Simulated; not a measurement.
# AlN: a point defect seen from the nuclei (Te on an N site), part 2 of 3

Wanted: the field gradients around Te on an N site in AlN, cell charge +1, before and after the neighbours move. The cell is a supercell built from a structure deposited in the COD (the entry's cell lengths or inner coordinates differ somewhat from later room-temperature determinations). Planned: a single point, then a relaxation, then a check of grid with shift with symmetry.

DFT, PBE, plane-wave PAW, default files, scalar-relativistic, as far as a step names no other. The steps go on from the part before.

## Step 3: Ions relaxed

The COD entry's cell or inner coordinates are ideal or old and differ from later refinements, so a difference from it is no clean test against experiment.

input.yaml, as its differences from that of step 2:

```diff
@@ -57 +57,4 @@
   volumetric_format: npy
+relax:
+  f_tol: 0.03
+  max_steps: 40
```

Run with:

```sh
$ dft run input.yaml --threads 1 --pin off --max-ram 3072MiB --backend cpu --events-out ev --progress --plain --runs-dir out
```

The log of the run:

```text
Warning: output.stress: scf.convergence.dr2_threshold = 1e-7 eV (the SCF's general default) is looser than the 3.2e-9 eV advised for a printed stress (1e-10 eV for each atom of the cell: 32). What an SCF threshold leaves in a stress goes as its square root, and in the free energy as the threshold itself, and one threshold admits the most on a small cell: of the crystals measured, under no hybrid functional and no lock of the moments, on runs that ended without the residual-converged pass, on stresses that held no estimate of that error, the worst erred by over 100 MPa in a component at 1e-7 eV an atom and by under 5 at 1e-10. Every solve of this run answers to scf.convergence.dr2_threshold, and the tensor of one is reported: a single SCF on the reported geometry and on this run's grids (its basis.xc_grid and basis.ecutrho_ratio typed), with scf.convergence.dr2_threshold at 3.2e-9 eV or tighter, prints it and tightens no other solve. Else set scf.convergence.dr2_threshold to 3.2e-9 eV or tighter. The threshold is an SCF's pass mark: one that does not reach it within its budget of iterations ends unconverged, or closes short of it on a stop that the run arms, and scf.convergence.dr2_threshold's page says what that costs each kind of run
Warning: RAYON_NUM_THREADS=1 ignored (pool sized by the plan → 1); use --threads N
Te: output.efg is read without spin–orbit coupling, which moves field gradients at and beside such atoms by some per cent and up to a factor of two; PAW files take it under magnetization.noncollinear and magnetization.spin_orbit
Engine: dft, aarch64-unknown-linux-gnu
Pseudopotentials: kind: paw
Pseudopotential: Al, paw, valence charge 3, recommended cutoff 420 eV (normal), Al.paw
Pseudopotential: Te, paw, valence charge 16, recommended cutoff 420 eV (normal), Te.paw
Pseudopotential: N, paw, valence charge 5, recommended cutoff 420 eV (normal), N.paw
Functional definition: PBE
  parameter kappa = 0.804
  parameter beta = 0.06672455060314922
  exchange = pbe_x(kappa = kappa, mu = beta*pi^2/3)
  correlation = pbe_c(beta = beta)
Crystal: 32 atoms, lattice volume = 334.422 Å³
Basis set: ecut = 420 eV, 6537 PW (Γ), exchange–correlation on 90×90×144 points (8 copies of the dense FFT grid, shifted against one another)
Bands: 101, of which v1, the nominal top of the filled ones, is band 69 counted from 1 (68 counted from 0)
Symmetry: 6 space group operations
Space group: P3m1 (ITA 156), of the structure as read, at distance tolerance 6.9e-5 Å
k-points: 8 of 32 (time reversal used)
Non-local potential: Al, projectors of the file, l = 0: 2, l = 1: 2, l = 2: 1
Non-local potential: Te, projectors of the file, l = 0: 2, l = 1: 2, l = 2: 2, l = 3: 2
Non-local potential: N, projectors of the file, l = 0: 2, l = 1: 2, l = 2: 1
PAW form: soft (Blöchl's): semilocal exchange-correlation on the pseudo side does not see the compensation charge
PAW one-centre angular grid: Al, 110 points (default); XC on 64 Gauss nodes
PAW one-centre angular grid: Te, 590 points (default); XC on 64 Gauss nodes
PAW one-centre angular grid: N, 110 points (default); XC on 64 Gauss nodes
Initial density: superposition of atomic densities (neutral atoms scaled as one to the charged cell's electrons: chi_scale 0, normalization atom), corrected by the library's trained network
Initial wavefunctions: pseudopotential atomic-orbital guess
Functional: x = pbe(κ = 0.804, μ = 0.2195149727645171), c = pbe(β = 0.06672455060314922)
SCF iter   1: F=—  HF=-21369.643485 eV  |F-HF|=—  |Δ(HF+E_count)|=         —  Δρ=1.20e-2  dr2=8.10e-1  ethr=1.77e-3  ⟨swp⟩=6.9  Hψ=3989  notcnv=0  defer=93
preconditioner: auto → Resta (q_TF=auto, 2.354 Å⁻¹)  ε∞=4.1  [insulator: Δε(μ)=3.781 eV  Ē_g=13.071 eV  σ=0.010 eV  W_gap=1.00  n_scr=72 (ndim 8)  ℏωp=23.0 eV  f_vac=0.000  D(μ)=0.00/eV (n_scr^D=0)  ε∞_Penn≈4.1]
SCF iter   2: F=—  HF=-21369.429660 eV  |F-HF|=—  |Δ(HF+E_count)|=   2.14e-1  Δρ=4.22e-3  dr2=1.09e-1  ethr=5.87e-4  ⟨swp⟩=2.8  Hψ=1334  notcnv=0  defer=214
SCF iter   3: F=—  HF=-21369.398051 eV  |F-HF|=—  |Δ(HF+E_count)|=   3.16e-2  Δρ=1.99e-3  dr2=2.43e-2  ethr=7.92e-5  ⟨swp⟩=3.2  Hψ=1073  notcnv=0  defer=214
SCF iter   4: F=—  HF=-21369.389751 eV  |F-HF|=—  |Δ(HF+E_count)|=   8.30e-3  Δρ=4.21e-4  dr2=5.72e-4  ethr=1.76e-5  ⟨swp⟩=3.0  Hψ=1401  notcnv=0  defer=214
SCF iter   5: F=—  HF=-21369.387831 eV  |F-HF|=—  |Δ(HF+E_count)|=   1.92e-3  Δρ=1.69e-4  dr2=8.53e-5  ethr=4.14e-7  ⟨swp⟩=2.0  Hψ=1136  notcnv=0  defer=214
SCF iter   6: F=-21369.387817 eV  HF=-21369.387824 eV  |F-HF|=6.87e-6  |Δ(HF+E_count)|=   6.82e-6  Δρ=6.29e-5  dr2=1.29e-5  ethr=1.63e-8  ⟨swp⟩=11.0  Hψ=6666  notcnv=0
SCF 1 converged in 6 iterations: F = -21369.387817 eV  dr2 = 1.29e-5
relax step   1: F+E_penalty+E_count = -21369.38781688 eV  Δ(F+E_penalty+E_count) = +0.000e0 eV  max|allowed force component| = 2.252e1 eV/Å  Δτ_max = 0.0000 Å  (6 SCF iters, dr2 threshold 2.25e-5 eV, accepted)
Initial density: handed on by an earlier stage of this run
Initial wavefunctions: those handed on with the density
iter 1 solved again at ethr=2.15e-4 eV; its pass at ethr=3.10e-3 eV (dr2=2.96e-1 eV) is discarded
SCF iter   1: F=—  HF=-21380.752415 eV  |F-HF|=—  |Δ(HF+E_count)|=         —  Δρ=1.09e-2  dr2=2.99e-1  ethr=2.15e-4  ⟨swp⟩=1.6  Hψ=3742  notcnv=0  defer=195
preconditioner: auto → Resta (q_TF=auto, 2.354 Å⁻¹)  ε∞=4.1  [insulator: Δε(μ)=3.540 eV  Ē_g=13.036 eV  σ=0.010 eV  W_gap=1.00  n_scr=72 (ndim 8)  ℏωp=23.0 eV  f_vac=0.000  D(μ)=0.00/eV (n_scr^D=0)  ε∞_Penn≈4.1]
SCF iter   2: F=—  HF=-21380.722404 eV  |F-HF|=—  |Δ(HF+E_count)|=   3.00e-2  Δρ=5.78e-3  dr2=7.27e-2  ethr=2.15e-4  ⟨swp⟩=2.2  Hψ=1026  notcnv=0  defer=195
SCF iter   3: F=—  HF=-21380.719145 eV  |F-HF|=—  |Δ(HF+E_count)|=   3.26e-3  Δρ=2.05e-3  dr2=1.29e-2  ethr=5.27e-5  ⟨swp⟩=2.1  Hψ=1062  notcnv=0  defer=210
SCF iter   4: F=—  HF=-21380.716940 eV  |F-HF|=—  |Δ(HF+E_count)|=   2.21e-3  Δρ=3.82e-4  dr2=5.61e-4  ethr=9.34e-6  ⟨swp⟩=2.2  Hψ=1169  notcnv=0  defer=211
SCF iter   5: F=—  HF=-21380.716892 eV  |F-HF|=—  |Δ(HF+E_count)|=   4.79e-5  Δρ=1.57e-4  dr2=9.25e-5  ethr=7.25e-8  ⟨swp⟩=9.1  Hψ=5799  notcnv=0
SCF iter   6: F=-21380.716879 eV  HF=-21380.716880 eV  |F-HF|=1.01e-6  |Δ(HF+E_count)|=   1.15e-5  Δρ=4.80e-5  dr2=7.55e-6  ethr=6.71e-8  ⟨swp⟩=10.2  Hψ=6291  notcnv=0
SCF 2 converged in 6 iterations: F = -21380.716879 eV  dr2 = 7.55e-6
relax step   2: F+E_penalty+E_count = -21380.71687931 eV  Δ(F+E_penalty+E_count) = -1.133e1 eV  max|allowed force component| = 9.518e0 eV/Å  Δτ_max = 0.1950 Å  (6 SCF iters, dr2 threshold 1.00e-4 eV, accepted)
SCF iter   1: F=—  HF=-21384.134711 eV  |F-HF|=—  |Δ(HF+E_count)|=         —  Δρ=7.86e-3  dr2=2.19e-1  ethr=1.57e-3  ⟨swp⟩=5.0  Hψ=2424  notcnv=0  defer=123
preconditioner: auto → Resta (q_TF=auto, 2.354 Å⁻¹)  ε∞=4.1  [insulator: Δε(μ)=2.187 eV  Ē_g=13.028 eV  σ=0.010 eV  W_gap=1.00  n_scr=72 (ndim 8)  ℏωp=23.0 eV  f_vac=0.000  D(μ)=0.00/eV (n_scr^D=0)  ε∞_Penn≈4.1]
SCF iter   2: F=—  HF=-21384.097765 eV  |F-HF|=—  |Δ(HF+E_count)|=   3.69e-2  Δρ=4.24e-3  dr2=5.35e-2  ethr=1.59e-4  ⟨swp⟩=2.2  Hψ=1086  notcnv=0  defer=204
SCF iter   3: F=—  HF=-21384.090632 eV  |F-HF|=—  |Δ(HF+E_count)|=   7.13e-3  Δρ=1.55e-3  dr2=8.35e-3  ethr=3.88e-5  ⟨swp⟩=2.2  Hψ=1044  notcnv=0  defer=204
SCF iter   4: F=—  HF=-21384.089210 eV  |F-HF|=—  |Δ(HF+E_count)|=   1.42e-3  Δρ=3.90e-4  dr2=5.90e-4  ethr=6.05e-6  ⟨swp⟩=2.0  Hψ=1157  notcnv=0  defer=204
SCF iter   5: F=—  HF=-21384.089175 eV  |F-HF|=—  |Δ(HF+E_count)|=   3.53e-5  Δρ=1.22e-4  dr2=5.33e-5  ethr=7.25e-8  ⟨swp⟩=8.8  Hψ=5879  notcnv=0
SCF iter   6: F=-21384.089168 eV  HF=-21384.089168 eV  |F-HF|=8.22e-8  |Δ(HF+E_count)|=   6.40e-6  Δρ=4.04e-5  dr2=4.88e-6  ethr=3.86e-8  ⟨swp⟩=10.0  Hψ=6087  notcnv=0
SCF 3 converged in 6 iterations: F = -21384.089168 eV  dr2 = 4.88e-6
relax step   3: F+E_penalty+E_count = -21384.08916815 eV  Δ(F+E_penalty+E_count) = -3.372e0 eV  max|allowed force component| = 3.610e0 eV/Å  Δτ_max = 0.1994 Å  (6 SCF iters, dr2 threshold 1.00e-4 eV, accepted)
[... 8 lines left out ...]
relax step   4: F+E_penalty+E_count = -21384.96297534 eV  Δ(F+E_penalty+E_count) = -8.738e-1 eV  max|allowed force component| = 1.382e0 eV/Å  Δτ_max = 0.1953 Å  (6 SCF iters, dr2 threshold 1.00e-4 eV, accepted)
[... 7 lines left out ...]
relax step   5: F+E_penalty+E_count = -21385.22325867 eV  Δ(F+E_penalty+E_count) = -2.603e-1 eV  max|allowed force component| = 4.808e-1 eV/Å  Δτ_max = 0.1614 Å  (5 SCF iters, dr2 threshold 1.00e-4 eV, accepted)
[... 7 lines left out ...]
relax step   6: F+E_penalty+E_count = -21385.27951629 eV  Δ(F+E_penalty+E_count) = -5.626e-2 eV  max|allowed force component| = 2.848e-1 eV/Å  Δτ_max = 0.0695 Å  (5 SCF iters, dr2 threshold 2.80e-5 eV, accepted)
[... 6 lines left out ...]
relax step   7: F+E_penalty+E_count = -21385.28290685 eV  Δ(F+E_penalty+E_count) = -3.391e-3 eV  max|allowed force component| = 6.288e-2 eV/Å  Δτ_max = 0.0088 Å  (4 SCF iters, dr2 threshold 9.81e-6 eV, accepted)
SCF iter   1: F=—  HF=-21385.283456 eV  |F-HF|=—  |Δ(HF+E_count)|=         —  Δρ=4.38e-4  dr2=9.51e-4  ethr=4.82e-6  ⟨swp⟩=3.0  Hψ=1626  notcnv=0  defer=196
preconditioner: auto → Resta (q_TF=auto, 2.354 Å⁻¹)  ε∞=4.1  [insulator: Δε(μ)=1.875 eV  Ē_g=12.996 eV  σ=0.010 eV  W_gap=1.00  n_scr=72 (ndim 8)  ℏωp=23.0 eV  f_vac=0.000  D(μ)=0.00/eV (n_scr^D=0)  ε∞_Penn≈4.1]
SCF iter   2: F=—  HF=-21385.283207 eV  |F-HF|=—  |Δ(HF+E_count)|=   2.49e-4  Δρ=1.76e-4  dr2=1.45e-4  ethr=6.89e-7  ⟨swp⟩=2.0  Hψ=1320  notcnv=0  defer=196
SCF iter   3: F=—  HF=-21385.283167 eV  |F-HF|=—  |Δ(HF+E_count)|=   4.01e-5  Δρ=6.91e-5  dr2=1.50e-5  ethr=1.05e-7  ⟨swp⟩=2.0  Hψ=995  notcnv=0  defer=196
SCF iter   4: F=—  HF=-21385.283909 eV  |F-HF|=—  |Δ(HF+E_count)|=   7.42e-4  Δρ=1.98e-5  dr2=1.70e-6  ethr=1.09e-8  ⟨swp⟩=2.0  Hψ=1124  notcnv=0  defer=196
SCF iter   5: F=—  HF=-21385.283909 eV  |F-HF|=—  |Δ(HF+E_count)|=   2.23e-7  Δρ=6.66e-6  dr2=1.45e-7  ethr=1.23e-9  ⟨swp⟩=2.0  Hψ=971  notcnv=0  defer=196
SCF iter   6: F=-21385.283909 eV  HF=-21385.283909 eV  |F-HF|=1.07e-8  |Δ(HF+E_count)|=   2.48e-8  Δρ=2.47e-6  dr2=2.03e-8  ethr=7.25e-11  ⟨swp⟩=7.6  Hψ=4008  notcnv=0
SCF 8 converged in 6 iterations: F = -21385.283909 eV  dr2 = 2.03e-8
relax step   8: F+E_penalty+E_count = -21385.28390904 eV  Δ(F+E_penalty+E_count) = -1.002e-3 eV  max|allowed force component| = 1.241e-2 eV/Å  Δτ_max = 0.0038 Å  (6 SCF iters, accepted)
NSCF: frozen V_eff on 8 k-points
the band table was solved once a step of the walk had ended and its energy, with any forces and stress, was formed, with the checks that follow a solve (4762 applications of the Hamiltonian). They found nothing against the state; the energy, forces and stress were not computed again (output.eigenvalues in the input reference)
SCF converged after 6 iterations
Free energy (F): -21385.283909 eV
Harris-Foulkes:  -21385.283909 eV  (|F-HF|=1.07e-8)
Internal energy: -21385.283909 eV  (E = F + TS)
E sigma→0 (E₀):  -21385.283909 eV
Fermi energy:    10.389617 eV
--- Per-component energies (eV) ---
[... 15 lines left out ...]
--- Forces (eV/Å), atoms counted from 1 ---
  atom   1  Al    -0.00000000    -0.00000000     0.01241438
  atom   2  Al    -0.00000000    -0.00000000     0.00852241
  atom   3  Al     0.00000934     0.00000539     0.00288958
  atom   4  Al     0.00090660     0.00052343     0.00076802
  atom   5  Al    -0.00000000    -0.00001078     0.00288958
  atom   6  Al    -0.00000000    -0.00104686     0.00076802
[... 26 lines left out ...]
  max |Σ_I F_I| component: 5.39e-5 eV/Å
--- Stress (GPa, compression-positive) ---
       21.245600       0.000000       0.000000
        0.000000      21.245600       0.000000
        0.000000       0.000000      20.592605
  P = ⅓ Tr σ = 21.0279 GPa (210.279 kbar)
--- PAW observables at the nuclei: V_zz in 10²¹ V/m², potentials from the cell's mean, atoms counted from 1 ---
  atom   1  Al V_zz =    +3.841518   η = 0.0000   by run symmetry: allowed   C_q = +13.6173 MHz
            electrostatic potential = -1232.576145 V   contact ρ = 10081.402074 e/Å³
  atom   2  Al V_zz =    +1.748712   η = 0.0000   by run symmetry: allowed   C_q = +6.1988 MHz
            electrostatic potential = -1231.735867 V   contact ρ = 10081.231515 e/Å³
  atom   3  Al V_zz =    +1.152369   η = 0.5047   by run symmetry: allowed   C_q = +4.0849 MHz
            electrostatic potential = -1232.404985 V   contact ρ = 10081.305301 e/Å³
  atom   4  Al V_zz =    -0.873807   η = 0.6725   by run symmetry: allowed   C_q = -3.0974 MHz
            electrostatic potential = -1232.625262 V   contact ρ = 10081.528839 e/Å³
  atom   5  Al V_zz =    +1.152369   η = 0.5047   by run symmetry: allowed   C_q = +4.0849 MHz
            electrostatic potential = -1232.404985 V   contact ρ = 10081.305312 e/Å³
  atom   6  Al V_zz =    -0.873807   η = 0.6725   by run symmetry: allowed   C_q = -3.0974 MHz
            electrostatic potential = -1232.625262 V   contact ρ = 10081.528837 e/Å³
  atom   7  Al V_zz =    +1.152369   η = 0.5047   by run symmetry: allowed   C_q = +4.0849 MHz
            electrostatic potential = -1232.404985 V   contact ρ = 10081.305301 e/Å³
  atom   8  Al V_zz =    -0.873807   η = 0.6725   by run symmetry: allowed   C_q = -3.0974 MHz
            electrostatic potential = -1232.625262 V   contact ρ = 10081.528839 e/Å³
  atom   9  Al V_zz =    +2.125960   η = 0.0966   by run symmetry: allowed   C_q = +7.5360 MHz
            electrostatic potential = -1233.008094 V   contact ρ = 10082.596648 e/Å³
  atom  10  Al V_zz =    -1.651564   η = 0.9551   by run symmetry: allowed   C_q = -5.8544 MHz
            electrostatic potential = -1232.773024 V   contact ρ = 10081.602979 e/Å³
  atom  11  Al V_zz =    +2.125960   η = 0.0966   by run symmetry: allowed   C_q = +7.5360 MHz
            electrostatic potential = -1233.008094 V   contact ρ = 10082.596658 e/Å³
  atom  12  Al V_zz =    -1.651564   η = 0.9551   by run symmetry: allowed   C_q = -5.8544 MHz
            electrostatic potential = -1232.773024 V   contact ρ = 10081.602982 e/Å³
  atom  13  Al V_zz =    +2.125960   η = 0.0966   by run symmetry: allowed   C_q = +7.5360 MHz
            electrostatic potential = -1233.008094 V   contact ρ = 10082.596648 e/Å³
  atom  14  Al V_zz =    -1.651564   η = 0.9551   by run symmetry: allowed   C_q = -5.8544 MHz
            electrostatic potential = -1232.773024 V   contact ρ = 10081.602979 e/Å³
  atom  15  Al V_zz =    +0.714889   η = 0.0000   by run symmetry: allowed   C_q = +2.5341 MHz
            electrostatic potential = -1232.304877 V   contact ρ = 10081.215387 e/Å³
  atom  16  Al V_zz =    -0.167044   η = 0.0000   by run symmetry: allowed   C_q = -0.5921 MHz
            electrostatic potential = -1232.540069 V   contact ρ = 10081.353292 e/Å³
  atom  17  Te V_zz =    +9.865541   η = 0.0000   by run symmetry: allowed
            electrostatic potential = -8649.835220 V   contact ρ = 1468701.296397 e/Å³
  atom  18  N  V_zz =    +1.261955   η = 0.0000   by run symmetry: allowed   C_q = +0.6237 MHz
            electrostatic potential = -517.196723 V   contact ρ = 1412.684299 e/Å³
  atom  19  N  V_zz =    -3.001193   η = 0.7156   by run symmetry: allowed   C_q = -1.4833 MHz
            electrostatic potential = -517.847996 V   contact ρ = 1412.996746 e/Å³
  atom  20  N  V_zz =    +0.927044   η = 0.9017   by run symmetry: allowed   C_q = +0.4582 MHz
            electrostatic potential = -518.006593 V   contact ρ = 1412.488785 e/Å³
  atom  21  N  V_zz =    -3.001193   η = 0.7156   by run symmetry: allowed   C_q = -1.4833 MHz
            electrostatic potential = -517.847996 V   contact ρ = 1412.996746 e/Å³
  atom  22  N  V_zz =    +0.927044   η = 0.9017   by run symmetry: allowed   C_q = +0.4582 MHz
            electrostatic potential = -518.006593 V   contact ρ = 1412.488785 e/Å³
  atom  23  N  V_zz =    -3.001193   η = 0.7156   by run symmetry: allowed   C_q = -1.4833 MHz
            electrostatic potential = -517.847996 V   contact ρ = 1412.996746 e/Å³
  atom  24  N  V_zz =    +0.927044   η = 0.9017   by run symmetry: allowed   C_q = +0.4582 MHz
            electrostatic potential = -518.006593 V   contact ρ = 1412.488785 e/Å³
  atom  25  N  V_zz =    -1.205995   η = 0.9760   by run symmetry: allowed   C_q = -0.5960 MHz
            electrostatic potential = -517.469351 V   contact ρ = 1412.754689 e/Å³
  atom  26  N  V_zz =    -2.123381   η = 0.5439   by run symmetry: allowed   C_q = -1.0495 MHz
            electrostatic potential = -518.266977 V   contact ρ = 1412.673069 e/Å³
  atom  27  N  V_zz =    -1.205995   η = 0.9760   by run symmetry: allowed   C_q = -0.5960 MHz
            electrostatic potential = -517.469351 V   contact ρ = 1412.754689 e/Å³
  atom  28  N  V_zz =    -2.123381   η = 0.5439   by run symmetry: allowed   C_q = -1.0495 MHz
            electrostatic potential = -518.266977 V   contact ρ = 1412.673069 e/Å³
  atom  29  N  V_zz =    -1.205995   η = 0.9760   by run symmetry: allowed   C_q = -0.5960 MHz
            electrostatic potential = -517.469351 V   contact ρ = 1412.754689 e/Å³
  atom  30  N  V_zz =    -2.123381   η = 0.5439   by run symmetry: allowed   C_q = -1.0495 MHz
            electrostatic potential = -518.266977 V   contact ρ = 1412.673069 e/Å³
  atom  31  N  V_zz =    -0.339603   η = 0.0000   by run symmetry: allowed   C_q = -0.1678 MHz
            electrostatic potential = -517.761090 V   contact ρ = 1412.531910 e/Å³
  atom  32  N  V_zz =    +0.280840   η = 0.0000   by run symmetry: allowed   C_q = +0.1388 MHz
            electrostatic potential = -517.830195 V   contact ρ = 1412.641128 e/Å³
--- Band table (eV; the first three rows and the last of 8) ---
[... 4 lines left out ...]
--- Relaxed structure (8 steps of the walk, 8 accepted, 0 SCFs on fresh bases) ---
  F+E_penalty+E_count = -21385.28390904 eV   max|allowed force component| = 1.241e-2 eV/Å
  atoms:
[... 32 lines left out ...]
--- Löwdin populations: 32 sites ---
  site symbol       q [e]
[... 32 lines left out ...]
  spilling = 0.007900 (of n_electrons = 138.000000)
```

Run time: 3.4 min. Hardware: 1 thread of Arm Neoverse V1, shared host; peak memory 0.73 GiB.

The steps of the relaxation:

| step | energy change (eV) | largest force component (eV/Å) |
| --- | --- | --- |
| 1 | 0.0000 | 22.517 |
| 2 | -11.3291 | 9.518 |
| 3 | -14.7014 | 3.610 |
| 4 | -15.5752 | 1.382 |
| 5 | -15.8354 | 0.481 |
| 6 | -15.8917 | 0.285 |
| 7 | -15.8951 | 0.063 |
| 8 | -15.8961 | 0.012 |

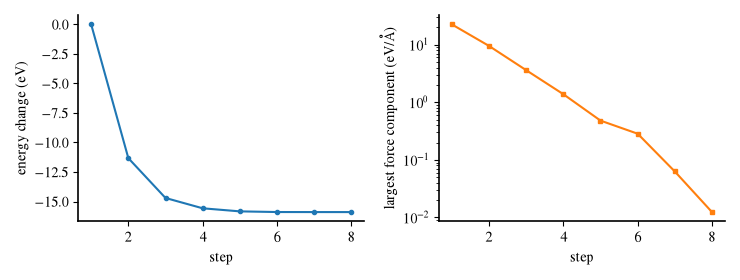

Energy and largest force component along the relaxation.

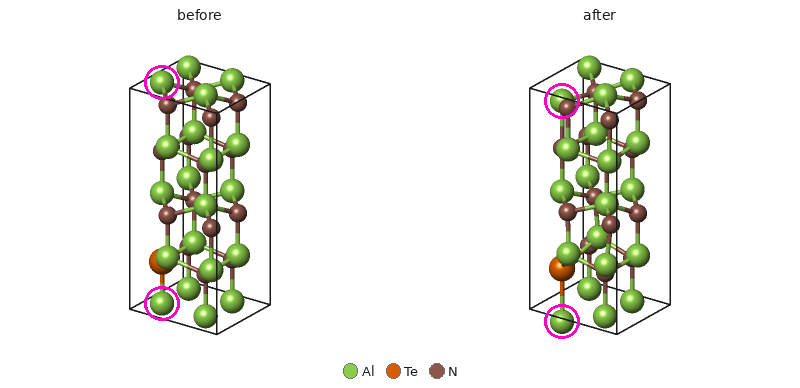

Before and after; atom 1 (Al), which moved most, is ringed, with its images.

Atom 1 (Al) moved farthest, 0.828 Å; the mean move was 0.139 Å.

The run ends with gap on the mesh 1.87 eV, largest force 0.013 eV/Å, pressure 21.0 GPa.

Against step 2 (V_zz in 10²¹ V/m²; 9 of 16 rows, with the four largest changes of size):

| site | atoms | V_zz, PBE | V_zz, PBE relaxed | η, PBE | η, PBE relaxed |
| --- | --- | --- | --- | --- | --- |
| Te | 17 | -1.90 | 9.87 | 0.00 | 0.00 |
| Al1 | 1 | -3.01 | 3.84 | 0.00 | 0.00 |
| Al9 | 9, 11, 13 | -3.49 | 2.13 | 0.05 | 0.10 |
| N25 | 25, 27, 29 | 0.44 | -1.21 | 0.01 | 0.98 |
| N26 | 26, 28, 30 | 0.38 | -2.12 | 0.47 | 0.54 |
| Al2 | 2 | 0.037 | 1.75 | 0.00 | 0.00 |
| N19 | 19, 21, 23 | 0.83 | -3.00 | 0.51 | 0.72 |
| Al3 | 3, 5, 7 | 0.52 | 1.15 | 0.26 | 0.50 |
| Al15 | 15 | -0.14 | 0.71 | 0.00 | 0.00 |

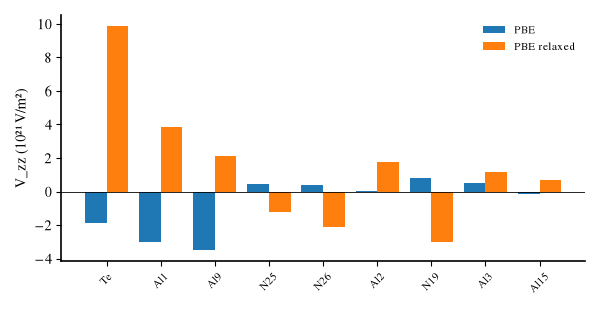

V_zz by site: PBE and PBE relaxed.

The printed gradients, by site: 11 of 16, those nearest the defect, the farthest of each element and the two largest gradients.

| site | atoms | distance from the defect (Å) | V_zz (10²¹ V/m²) | η | C_Q (MHz) |
| --- | --- | --- | --- | --- | --- |
| Te | 17 | 0.00 | 9.87 | 0.00 | – |
| Al9 | 9, 11, 13 | 2.32 | 2.13 | 0.10 | 7.54 (²⁷Al) |
| Al1 | 1 | 2.41 | 3.84 | 0.00 | 13.6 (²⁷Al) |
| N26 | 26, 28, 30 | 2.97 | -2.12 | 0.54 | -1.05 (¹⁴N) |
| N19 | 19, 21, 23 | 3.13 | -3.00 | 0.72 | -1.48 (¹⁴N) |
| Al2 | 2 | 3.47 | 1.75 | 0.00 | 6.20 (²⁷Al) |
| N25 | 25, 27, 29 | 3.47 | -1.21 | 0.98 | -0.596 (¹⁴N) |
| Al3 | 3, 5, 7 | 3.49 | 1.15 | 0.50 | 4.08 (²⁷Al) |
| Al15 | 15 | 3.70 | 0.71 | 0.00 | 2.53 (²⁷Al) |
| Al16 | 16 | 5.37 | -0.17 | 0.00 | -0.592 (²⁷Al) |
| N20 | 20, 22, 24 | 5.61 | 0.93 | 0.90 | 0.458 (¹⁴N) |

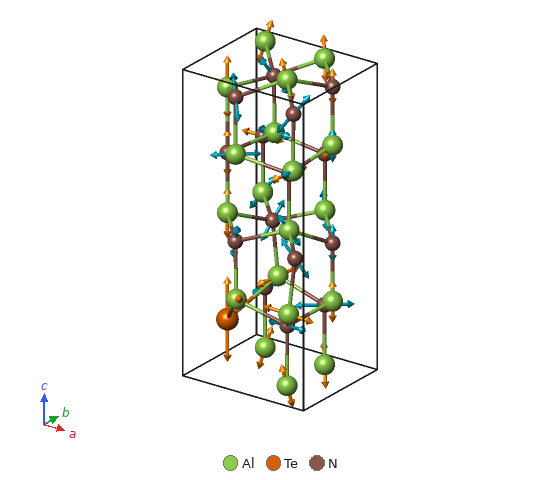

Double arrows mark the V_zz axes (orange positive, teal negative); their length grows with the root of |V_zz|.

The sizes of the gradients above 0.15 moved by over a factor of two in the median, over a factor of two at the site that moves most (small gradients counted from 0.15; Al2, 0.037 to 1.75), with a change of sign at Te, Al1, Al9 and others.

(Part 2 of 3 ends here.)
